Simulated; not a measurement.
# CH6ClFGeSi: single points with varied inputs

Aim: run CH6ClFGeSi under a spread of inputs, and see what each costs and gives.

Program: an electronic-structure code, Gaussian basis. Level of theory: the settings change from run to run. These are calculated values, not measurements.

## (1) The geometry

The structure was relaxed beforehand with PBE0-D4 in a triple-zeta def2 set.

11 atoms, charge 0, spin multiplicity 1.

Atoms are counted from 1 here; the program's logs count them from 0.

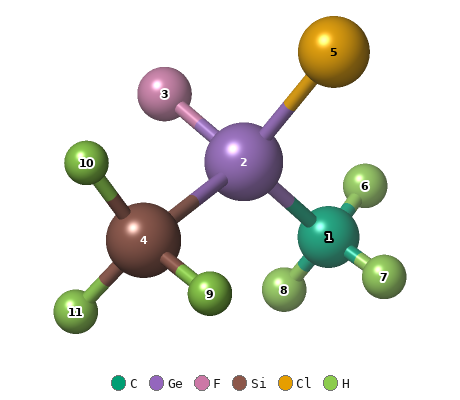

The structure; carbon teal, germanium purple, fluorine pink, silicon brown, chlorine amber, hydrogen green; atoms are numbered from 1 in the order of the file.

As a file:

```
atom    x (Å)    y (Å)    z (Å)
  C1   0.1475  -1.0744   1.5410
 Ge2   0.6832   0.0236   0.0407
  F3   1.8260  -0.9296  -0.8707
 Si4  -0.9061   0.8906  -1.5149
 Cl5   1.8334   1.6832   0.8057
  H6   1.0405  -1.3737   2.0904
  H7  -0.5106  -0.5097   2.2021
  H8  -0.3727  -1.9632   1.1817
  H9  -1.8441   1.7722  -0.7750
 H10  -0.1776   1.6598  -2.5514
 H11  -1.6541  -0.2360  -2.1289
```

## (2) wB97/def2-SVP

Set apart from the defaults: relativity set to scalar, the search for lower states set to full.

Input file in.yaml:

```yaml
crystal:
  periodic: [false, false, false]
  atoms:
    - {symbol: C, position_ang: [0.147476, -1.074356, 1.541034]}
    - {symbol: Ge, position_ang: [0.683237, 0.023550, 0.040661]}
    - {symbol: F, position_ang: [1.826010, -0.929560, -0.870661]}
    - {symbol: Si, position_ang: [-0.906125, 0.890601, -1.514936]}
    - {symbol: Cl, position_ang: [1.833385, 1.683194, 0.805740]}
    - {symbol: H, position_ang: [1.040516, -1.373663, 2.090418]}
    - {symbol: H, position_ang: [-0.510597, -0.509651, 2.202140]}
    - {symbol: H, position_ang: [-0.372745, -1.963250, 1.181707]}
    - {symbol: H, position_ang: [-1.844120, 1.772201, -0.775027]}
    - {symbol: H, position_ang: [-0.177600, 1.659834, -2.551357]}
    - {symbol: H, position_ang: [-1.654138, -0.236001, -2.128920]}
basis:
  gaussian: {orbitals: def2-SVP}
hamiltonian: {xc: {name: wB97}, pseudopotentials: {relativity: scalar}}
scf: {lower_state_search: full}
output: {forces: true}
```

Started as:

```console
$ dft run in.yaml --threads 2 --pin off --events-out ev --progress --plain --max-ram 31744MiB --backend cpu
```

Standard output:

```text
Functional definition: wB97
  name "wB97"
  cite "Chai & Head-Gordon, J. Chem. Phys. 128, 084106 (2008) doi:10.1063/1.2834918"
  cite "Becke, J. Chem. Phys. 107, 8554 (1997) doi:10.1063/1.475007"
  parameter omega = 0.4/bohr
  parameter cx1 = 1.13116
  parameter cx2 = -2.74915
  parameter cx3 = 12.0900
  parameter cx4 = -5.71642
  parameter css1 = -2.55352
  parameter css2 = 11.8926
  parameter css3 = -26.9452
  parameter css4 = 17.0927
  parameter cos1 = 3.99051
  parameter cos2 = -17.0066
  parameter cos3 = 1.07292
  parameter cos4 = 8.88211
  # The coefficients of nought are those of the uniform gas.
  exchange = spin_sum(e_x_unif_sr(omega)*poly(b97_u_x, 1, cx1, cx2, cx3, cx4)) + exact_x_lr(omega)
  correlation = spin_sum(e_c_pw_same_spin*poly(b97_u_same, 1, css1, css2, css3, css4))
      + integral(e_c_pw_opposite_spin*poly(b97_u_opposite, 1, cos1, cos2, cos3, cos4))
1396 factors; their error is unknown
428 factors; integrals over basis functions are off by at most 1.3e-5 eV
mean field evaluation 1: about -81273.4987 eV, gradient 4.3e1 eV
mean field evaluation 2: about -81274.0533 eV, gradient 4.6e1 eV
mean field evaluation 4: about -81277.2103 eV, gradient 1.6e0 eV
mean field evaluation 8: about -81277.2226 eV, gradient 3.4e-2 eV
mean field evaluation 16: about -81277.1254 eV, gradient 2.4e-5 eV
mean field -81277.12542453 eV, -2986.8792677373 hartree, gradient 2.4e-5 eV, S^2 0.000000; 0 other end points of the search recorded, 0 dependent functions left out
the calculation of the forces begins
reference -81277.12541475 eV, -2986.8792673776 hartree; 42, 42 occupied and 84, 84 virtual orbitals, 1396 factors
Total energy: -81277.12541475 eV, -2986.8792673776 hartree
Relativity: scalar
Atom 0 at     0.147476    -1.074356     1.541034 Å, force     0.153231     0.375916    -0.494266 eV/Å
Atom 1 at     0.683237     0.023550     0.040661 Å, force    -0.204919     0.015806     0.100528 eV/Å
Atom 2 at     1.826010    -0.929560    -0.870661 Å, force     0.057770    -0.040770    -0.058804 eV/Å
Atom 3 at    -0.906125     0.890601    -1.514936 Å, force     0.214935    -0.117633     0.224243 eV/Å
Atom 4 at     1.833385     1.683194     0.805740 Å, force    -0.067532    -0.060599    -0.030156 eV/Å
Atom 5 at     1.040516    -1.373663     2.090418 Å, force     0.287742    -0.102053     0.190378 eV/Å
Atom 6 at    -0.510597    -0.509651     2.202140 Å, force    -0.216828     0.185890     0.228428 eV/Å
Atom 7 at    -0.372745    -1.963250     1.181707 Å, force    -0.168844    -0.295623    -0.110369 eV/Å
Atom 8 at    -1.844120     1.772201    -0.775027 Å, force    -0.064236     0.064568     0.054684 eV/Å
Atom 9 at    -0.177600     1.659834    -2.551357 Å, force     0.057541     0.050828    -0.064922 eV/Å
Atom 10 at    -1.654138    -0.236001    -2.128920 Å, force    -0.048860    -0.076330    -0.039745 eV/Å
Dipole moment:    -0.628146    -0.140899     0.114324 e Å
```

It took 6.5 s on 2 threads of AMD EPYC 7R13, shared host.

Largest force 0.640 eV/Å, dipole 3.14 D.

## (3) wB97M-V/def2-TZVPP

Options: multiplicity 3, the search for lower states set to light.

in.yaml: that of step 2 with these lines changed.

```diff
@@ -15,5 +15,6 @@
 basis:
-  gaussian: {orbitals: def2-SVP}
-hamiltonian: {xc: {name: wB97}, pseudopotentials: {relativity: scalar}}
-scf: {lower_state_search: full}
+  gaussian: {orbitals: def2-TZVPP}
+magnetization: {spin_polarized: true, initial_magnetization: 2}
+hamiltonian: {xc: {name: wB97M-V}}
+scf: {lower_state_search: light}
 output: {forces: true}
```

Started as:

```console
$ dft run in.yaml --threads 2 --pin off --events-out ev --progress --plain --max-ram 31744MiB --backend cuda --devices 0, --max-vram 18GiB
```

Standard output:

```text
Functional definition: wB97M-V
  name "wB97M-V"
  cite "Mardirossian & Head-Gordon, J. Chem. Phys. 144, 214110 (2016) doi:10.1063/1.4952647"
  cite "Becke, J. Chem. Phys. 107, 8554 (1997) doi:10.1063/1.475007"
  cite "Vydrov & Van Voorhis, J. Chem. Phys. 133, 244103 (2010) doi:10.1063/1.3521275"
  # Of w^i u^j: cxij and so on, Table III.
  parameter omega = 0.3/bohr
  parameter cx = 0.15
  parameter cx01 = 1.007
  parameter cx10 = 0.259
  parameter css00 = 0.443
  parameter css04 = -1.437
  parameter css10 = -4.535
  parameter css20 = -3.390
  parameter css43 = 4.278
  parameter cos00 = 1.000
  parameter cos10 = 1.358
  parameter cos20 = 2.924
  parameter cos21 = -8.812
  parameter cos60 = -1.390
  parameter cos61 = 9.142
  parameter b = 6.0
  parameter c = 0.01
  gx(w, u) = 1 - cx + cx01*u + cx10*w
  gss(w, u) = css00 + css04*u^4 + css10*w + css20*w^2 + css43*w^4*u^3
  gos(w, u) = cos00 + cos10*w + (cos20 + cos21*u)*w^2 + (cos60 + cos61*u)*w^6
  exchange = spin_sum(e_x_unif_sr(omega)*gx(b97_w, b97_u_x)) + cx*exact_x_sr(omega) + exact_x_lr(omega)
  correlation = spin_sum(e_c_pw_mod_same_spin*gss(b97_w, b97_u_same))
      + integral(e_c_pw_mod_opposite_spin*gos(b97_w_opposite, b97_u_opposite)) + vv10(b, c)
1677 factors; their error is unknown
345 factors; integrals over basis functions are off by at most 1.9e-5 eV
mean field evaluation 1: about -80757.1975 eV, gradient 3.7e1 eV
mean field evaluation 2: about -80756.0908 eV, gradient 4.6e1 eV
mean field evaluation 4: about -80762.6357 eV, gradient 2.2e0 eV
mean field evaluation 8: about -80762.7965 eV, gradient 4.6e-1 eV
mean field evaluation 16: about -80763.0440 eV, gradient 1.0e-1 eV
mean field evaluation 32: about -80763.1970 eV, gradient 1.0e-1 eV
mean field -80763.23093970 eV, -2967.9939937499 hartree, gradient 6.4e-6 eV, S^2 2.004191; 6 other end points of the search recorded, 0 dependent functions left out
the calculation of the forces begins
reference -80763.23099506 eV, -2967.9939957845 hartree; 43, 41 occupied and 235, 237 virtual orbitals, 1677 factors
Total energy: -80763.23099506 eV, -2967.9939957845 hartree
Atom 0 at     0.147476    -1.074356     1.541034 Å, force    -0.985077    -0.913171     0.202120 eV/Å
Atom 1 at     0.683237     0.023550     0.040661 Å, force     0.154226    -0.306712     0.686862 eV/Å
Atom 2 at     1.826010    -0.929560    -0.870661 Å, force    -0.013610     0.295249    -0.059799 eV/Å
Atom 3 at    -0.906125     0.890601    -1.514936 Å, force    -1.185152    -0.402412    -1.412926 eV/Å
Atom 4 at     1.833385     1.683194     0.805740 Å, force     1.842758     1.451451     0.673605 eV/Å
Atom 5 at     1.040516    -1.373663     2.090418 Å, force     0.124206     0.184750    -0.273943 eV/Å
Atom 6 at    -0.510597    -0.509651     2.202140 Å, force     0.103074     0.041322    -0.165601 eV/Å
Atom 7 at    -0.372745    -1.963250     1.181707 Å, force     0.094409     0.043964     0.177242 eV/Å
Atom 8 at    -1.844120     1.772201    -0.775027 Å, force     0.209415    -0.304776     0.335310 eV/Å
Atom 9 at    -0.177600     1.659834    -2.551357 Å, force     0.309353    -0.226566     0.358071 eV/Å
Atom 10 at    -1.654138    -0.236001    -2.128920 Å, force    -0.653602     0.136901    -0.520942 eV/Å
Dipole moment:    -0.529871    -0.135657     0.259802 e Å
```

Run time: 17 s. Hardware: 1 × H100 (card shared with other runs) with 2 threads of AMD EPYC 7R13, shared host; peak host memory 1.1 GiB.

Largest force 2.441 eV/Å, dipole 2.91 D, ⟨S²⟩ 2.004.

## (4) rPW86-PBE/aug-cc-pVDZ

Options: atoms shaken by 0.08 Å, D3(BJ) dispersion.

Input file in.yaml:

```yaml
crystal:
  periodic: [false, false, false]
  atoms:
    - {symbol: C, position_ang: [0.210234, -1.090622, 1.500161]}
    - {symbol: Ge, position_ang: [0.636844, 0.020770, 0.043822]}
    - {symbol: F, position_ang: [1.829706, -0.910607, -0.874521]}
    - {symbol: Si, position_ang: [-0.858128, 0.809005, -1.513408]}
    - {symbol: Cl, position_ang: [1.831450, 1.518677, 0.915631]}
    - {symbol: H, position_ang: [1.094998, -1.398674, 2.202380]}
    - {symbol: H, position_ang: [-0.599383, -0.474671, 2.129872]}
    - {symbol: H, position_ang: [-0.446347, -1.966387, 1.244557]}
    - {symbol: H, position_ang: [-1.944467, 1.798500, -0.769198]}
    - {symbol: H, position_ang: [-0.132590, 1.672702, -2.559013]}
    - {symbol: H, position_ang: [-1.479960, -0.237936, -2.159144]}
basis:
  gaussian: {orbitals: aug-cc-pVDZ}
hamiltonian: {xc: {name: rPW86-PBE}, dispersion: d3bj}
output: {forces: true}
```

Started as:

```console
$ dft run in.yaml --threads 2 --pin off --events-out ev --progress --plain --max-ram 31744MiB --backend cpu
```

Standard output:

```text
Functional definition: rPW86-PBE
  name "rPW86-PBE"
  cite "Murray, Lee & Langreth, J. Chem. Theory Comput. 5, 2754 (2009) doi:10.1021/ct900365q"
  cite "Perdew, Burke & Ernzerhof, Phys. Rev. Lett. 77, 3865 (1996) doi:10.1103/PhysRevLett.77.3865"
  parent pbe
  exchange = rpw86_x
  correlation = pbe_c
1907 factors; their error is unknown
mean field evaluation 1: about -80807.2833 eV, gradient 7.3e1 eV
mean field evaluation 2: about -80775.5302 eV, gradient 1.4e2 eV
mean field evaluation 4: about -80818.8251 eV, gradient 1.4e1 eV
mean field evaluation 8: about -80819.2138 eV, gradient 3.3e-1 eV
mean field evaluation 16: about -80819.1369 eV, gradient 1.3e-4 eV
mean field -80819.13690839 eV, -2970.0485002049 hartree, gradient 6.7e-5 eV, S^2 0.000000; 0 other end points of the search recorded, 0 dependent functions left out
the calculation of the forces begins
reference -80819.13710560 eV, -2970.0485074520 hartree; 42, 42 occupied and 148, 148 virtual orbitals, 1907 factors
Total energy: -80819.41451269 eV, -2970.0587019746 hartree
Atom 0 at     0.210234    -1.090622     1.500161 Å, force    -2.017459    -0.680353     3.239347 eV/Å
Atom 1 at     0.636844     0.020770     0.043822 Å, force     0.185519    -0.724048    -0.143979 eV/Å
Atom 2 at     1.829706    -0.910607    -0.874521 Å, force     0.621014    -0.548518    -0.759068 eV/Å
Atom 3 at    -0.858128     0.809005    -1.513408 Å, force    -0.521987     4.023665     0.607244 eV/Å
Atom 4 at     1.831450     1.518677     0.915631 Å, force     0.969490     1.597547     0.642069 eV/Å
Atom 5 at     1.094998    -1.398674     2.202380 Å, force    -1.417289     0.577170    -1.279252 eV/Å
Atom 6 at    -0.599383    -0.474671     2.129872 Å, force     1.730303    -0.847033    -0.759901 eV/Å
Atom 7 at    -0.446347    -1.966387     1.244557 Å, force     0.810584     0.170849    -0.122710 eV/Å
Atom 8 at    -1.944467     1.798500    -0.769198 Å, force     1.095119    -1.145198    -0.744260 eV/Å
Atom 9 at    -0.132590     1.672702    -2.559013 Å, force    -0.157686    -0.350829     0.470735 eV/Å
Atom 10 at    -1.479960    -0.237936    -2.159144 Å, force    -1.297608    -2.073252    -1.150227 eV/Å
Dipole moment:    -0.649139    -0.109114     0.092519 e Å
```

It took 13 s on 2 threads of AMD EPYC 7R13, shared host.

Largest force 4.103 eV/Å, dipole 3.19 D.

## (5) PBE-QIDH/cc-pVDZ

Options: unrestricted orbitals.

Input file in.yaml:

```yaml
crystal:
  periodic: [false, false, false]
  atoms:
    - {symbol: C, position_ang: [0.147476, -1.074356, 1.541034]}
    - {symbol: Ge, position_ang: [0.683237, 0.023550, 0.040661]}
    - {symbol: F, position_ang: [1.826010, -0.929560, -0.870661]}
    - {symbol: Si, position_ang: [-0.906125, 0.890601, -1.514936]}
    - {symbol: Cl, position_ang: [1.833385, 1.683194, 0.805740]}
    - {symbol: H, position_ang: [1.040516, -1.373663, 2.090418]}
    - {symbol: H, position_ang: [-0.510597, -0.509651, 2.202140]}
    - {symbol: H, position_ang: [-0.372745, -1.963250, 1.181707]}
    - {symbol: H, position_ang: [-1.844120, 1.772201, -0.775027]}
    - {symbol: H, position_ang: [-0.177600, 1.659834, -2.551357]}
    - {symbol: H, position_ang: [-1.654138, -0.236001, -2.128920]}
basis:
  gaussian: {orbitals: cc-pVDZ}
magnetization: {spin_polarized: true, initial_magnetization: 0}
hamiltonian: {xc: {name: PBE-QIDH}}
output: {forces: true}
```

Same command.

Standard output:

```text
Functional definition: PBE-QIDH
  name "PBE-QIDH"
  cite "Brémond, Sancho-García, Pérez-Jiménez & Adamo, J. Chem. Phys. 141, 031101 (2014) doi:10.1063/1.4890314"
  cite "Perdew, Burke & Ernzerhof, Phys. Rev. Lett. 77, 3865 (1996) doi:10.1103/PhysRevLett.77.3865"
  parameter a = 3^(-1/3)
  parameter c = 1/3
  exchange = (1 - a)*pbe_x + a*exact_x
  correlation = (1 - c)*pbe_c + c*(mp2_os + mp2_ss)
1222 factors; integrals over basis functions are off by at most 1.0e-3 eV
mean field evaluation 1: about -80726.5523 eV, gradient 2.6e1 eV
mean field evaluation 2: about -80726.5921 eV, gradient 2.6e1 eV
mean field evaluation 4: about -80729.6733 eV, gradient 2.5e0 eV
mean field evaluation 8: about -80729.7062 eV, gradient 3.9e-2 eV
mean field evaluation 16: about -80729.7062 eV, gradient 8.0e-6 eV
mean field -80729.70624604 eV, -2966.7619839818 hartree, gradient 8.0e-6 eV, S^2 0.000000; 0 other end points of the search recorded, 0 dependent functions left out
21 core orbitals not correlated: weight in the atoms' cores, before any rotation towards them, 1.000 or more for the frozen orbitals, at most 0.000 for the correlated occupied ones
reference -80729.70625867 eV, -2966.7619844459 hartree; 21, 21 occupied and 79, 79 virtual orbitals, 1222 factors
second order -20.98689957 eV of doubles, -0.00000000 eV of singles
the calculation of the forces begins
Total energy: -80736.70189186 eV, -2967.0190692239 hartree
Atom 0 at     0.147476    -1.074356     1.541034 Å, force     0.078964     0.223144    -0.261748 eV/Å
Atom 1 at     0.683237     0.023550     0.040661 Å, force    -0.261610     0.043954     0.189390 eV/Å
Atom 2 at     1.826010    -0.929560    -0.870661 Å, force     0.195732    -0.153300    -0.163386 eV/Å
Atom 3 at    -0.906125     0.890601    -1.514936 Å, force     0.073893    -0.045310     0.103191 eV/Å
Atom 4 at     1.833385     1.683194     0.805740 Å, force    -0.001466     0.016286     0.017591 eV/Å
Atom 5 at     1.040516    -1.373663     2.090418 Å, force     0.163512    -0.052810     0.101529 eV/Å
Atom 6 at    -0.510597    -0.509651     2.202140 Å, force    -0.119433     0.098197     0.122186 eV/Å
Atom 7 at    -0.372745    -1.963250     1.181707 Å, force    -0.093251    -0.156153    -0.065058 eV/Å
Atom 8 at    -1.844120     1.772201    -0.775027 Å, force    -0.037772     0.035883     0.020773 eV/Å
Atom 9 at    -0.177600     1.659834    -2.551357 Å, force     0.029835     0.028303    -0.038805 eV/Å
Atom 10 at    -1.654138    -0.236001    -2.128920 Å, force    -0.028404    -0.038194    -0.025661 eV/Å
Dipole moment:    -0.639259    -0.146248     0.118578 e Å
```

Wall time 16 s (2 threads of AMD EPYC 7R13, shared host); peak memory 0.84 GiB.

Largest force 0.353 eV/Å, dipole 3.20 D, ⟨S²⟩ 0.000.

## (6) MP2/pcseg-2

This run has a grid of angular degree 47, relativity set to none, correlated electrons set to all.

in.yaml: that of step 5 with these lines changed.

```diff
@@ -15,5 +15,4 @@
 basis:
-  gaussian: {orbitals: cc-pVDZ}
-magnetization: {spin_polarized: true, initial_magnetization: 0}
-hamiltonian: {xc: {name: PBE-QIDH}}
-output: {forces: true}
+  gaussian: {orbitals: pcseg-2, final_grid: {core_spheres: 20, valence_spheres: 16, degree: 47}}
+hamiltonian: {xc: {name: HF}, pseudopotentials: {relativity: none}}
+correlation: {method: mp2, electrons: all}
```

Same command.

Standard output:

```text
Functional definition: HF
  name "HF"
  cite "Fock, Z. Phys. 61, 126 (1930) doi:10.1007/BF01340294"
  parent pbe
  exchange = exact_x
  correlation = 0
1549 factors; integrals over basis functions are off by at most 7.5e-4 eV
mean field evaluation 1: about -80672.0622 eV, gradient 3.9e1 eV
mean field evaluation 2: about -80672.2483 eV, gradient 3.9e1 eV
mean field evaluation 4: about -80675.9843 eV, gradient 4.0e0 eV
mean field evaluation 8: about -80676.0600 eV, gradient 2.7e-1 eV
mean field -80676.06031087 eV, -2964.7905322269 hartree, gradient 4.0e-6 eV, S^2 0.000000; 0 other end points of the search recorded, 0 dependent functions left out
reference -80676.06031087 eV, -2964.7905322269 hartree; 42, 42 occupied and 213, 213 virtual orbitals, 1549 factors
second order -29.98852277 eV of doubles, -0.00000000 eV of singles
Total energy: -80706.04883365 eV, -2965.8925901118 hartree
```

Wall time 8 s (2 threads of AMD EPYC 7R13, shared host); peak memory 0.69 GiB.

## (7) RPBE/6-31G

Options: a grid of angular degree 47, D4 dispersion.

in.yaml: that of step 6 with these lines changed.

```diff
@@ -15,4 +15,4 @@
 basis:
-  gaussian: {orbitals: pcseg-2, final_grid: {core_spheres: 20, valence_spheres: 16, degree: 47}}
-hamiltonian: {xc: {name: HF}, pseudopotentials: {relativity: none}}
-correlation: {method: mp2, electrons: all}
+  gaussian: {orbitals: 6-31G, final_grid: {core_spheres: 20, valence_spheres: 16, degree: 47}}
+hamiltonian: {xc: {name: RPBE}, dispersion: d4}
+output: {forces: true}
```

The command is unchanged.

Standard output:

```text
Functional definition: RPBE
  name "RPBE"
  cite "Hammer, Hansen & Nørskov, Phys. Rev. B 59, 7413 (1999) doi:10.1103/PhysRevB.59.7413"
  cite "Perdew, Burke & Ernzerhof, Phys. Rev. Lett. 77, 3865 (1996) doi:10.1103/PhysRevLett.77.3865"
  parameter kappa = 0.804
  parameter beta = 0.06672455060314922
  exchange = rpbe_x(kappa = kappa, mu = beta*pi^2/3)
  correlation = pbe_c(beta = beta)
930 factors; integrals over basis functions are off by at most 2.0e-4 eV
mean field evaluation 1: about -80748.3755 eV, gradient 5.8e1 eV
mean field evaluation 2: about -80732.3233 eV, gradient 1.1e2 eV
mean field evaluation 4: about -80755.3786 eV, gradient 6.1e0 eV
mean field evaluation 8: about -80755.4428 eV, gradient 5.4e-1 eV
mean field evaluation 16: about -80755.4434 eV, gradient 1.6e-5 eV
mean field -80755.44343192 eV, -2967.7078081175 hartree, gradient 2.3e-5 eV, S^2 0.000000; 0 other end points of the search recorded, 0 dependent functions left out
the calculation of the forces begins
reference -80755.44347706 eV, -2967.7078097763 hartree; 42, 42 occupied and 43, 43 virtual orbitals, 930 factors
Total energy: -80756.28191238 eV, -2967.7386217060 hartree
Atom 0 at     0.147476    -1.074356     1.541034 Å, force    -0.043679     0.066477    -0.009110 eV/Å
Atom 1 at     0.683237     0.023550     0.040661 Å, force    -1.632577    -0.389714     0.007706 eV/Å
Atom 2 at     1.826010    -0.929560    -0.870661 Å, force     1.096745    -0.945179    -0.871849 eV/Å
Atom 3 at    -0.906125     0.890601    -1.514936 Å, force     0.088305    -0.067998     0.144162 eV/Å
Atom 4 at     1.833385     1.683194     0.805740 Å, force     0.943687     1.403750     0.700214 eV/Å
Atom 5 at     1.040516    -1.373663     2.090418 Å, force     0.285884    -0.115086     0.209800 eV/Å
Atom 6 at    -0.510597    -0.509651     2.202140 Å, force    -0.218275     0.169144     0.250950 eV/Å
Atom 7 at    -0.372745    -1.963250     1.181707 Å, force    -0.167595    -0.310176    -0.103184 eV/Å
Atom 8 at    -1.844120     1.772201    -0.775027 Å, force    -0.312254     0.290971     0.222441 eV/Å
Atom 9 at    -0.177600     1.659834    -2.551357 Å, force     0.214382     0.251499    -0.339372 eV/Å
Atom 10 at    -1.654138    -0.236001    -2.128920 Å, force    -0.254623    -0.353687    -0.211757 eV/Å
Dipole moment:    -0.730157    -0.212908     0.118016 e Å
```

Wall time 3.4 s (2 threads of AMD EPYC 7R13, shared host).

Largest force 1.831 eV/Å, dipole 3.70 D.

(Continued in part 2 of 2.)
